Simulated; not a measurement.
# TiO₂: thermopower against doping

TiO₂ (space group P3₁21, No. 152), with a = 5.704 Å and c = 6.263 Å. Bands from the unnamed code (r²SCAN, 12 × 12 × 6 k-points) were interpolated to a fine mesh. Transport follows from them with one relaxation time τ for all states and with bands that stay as they are when carriers are added. The cell was relaxed with PBEsol.

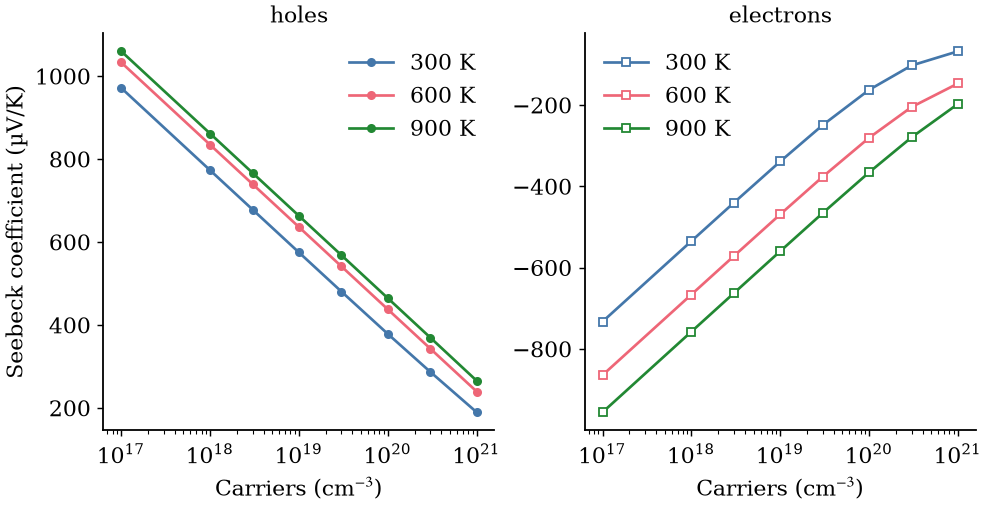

## Read from the plot

1. Which carriers give the larger |S| at 300 K and 10²⁰ cm⁻³?
2. What is S of electrons at 10¹⁹ cm⁻³ and 300 K?
3. What does heating to 900 K do to it?
4. Why does |S| fall with doping?

## Answers

1. Holes: 379 µV/K against 162 µV/K.
2. About −338 µV/K.
3. |S| rises to 559 µV/K.
4. More carriers bring the Fermi level closer to the band of the electrons or into it, so that each carries less energy relative to the Fermi level.

TiO₂ normally takes another structure (P4₂/mnm).

Values given without a source come from calculations.

Wall times in the study that this comes from, which may hold more runs than are used here (unnamed code, r2SCAN, TiO2, 9 atoms, k-mesh 6×6×4, cutoff 600 eV), all on 8 threads of Arm Neoverse V1, shared host:

| run | dense mesh | wall time |
| --- | --- | --- |
| SCF | – | 8.4 s |
| SCF, dense-mesh levels and bands, from a saved state | 12×12×6 | 35 s |
| SCF and states at listed k-points, from a saved state | – | 68 s |

Each time is that of one step. Some steps read the files of earlier runs, which need not all be listed here.
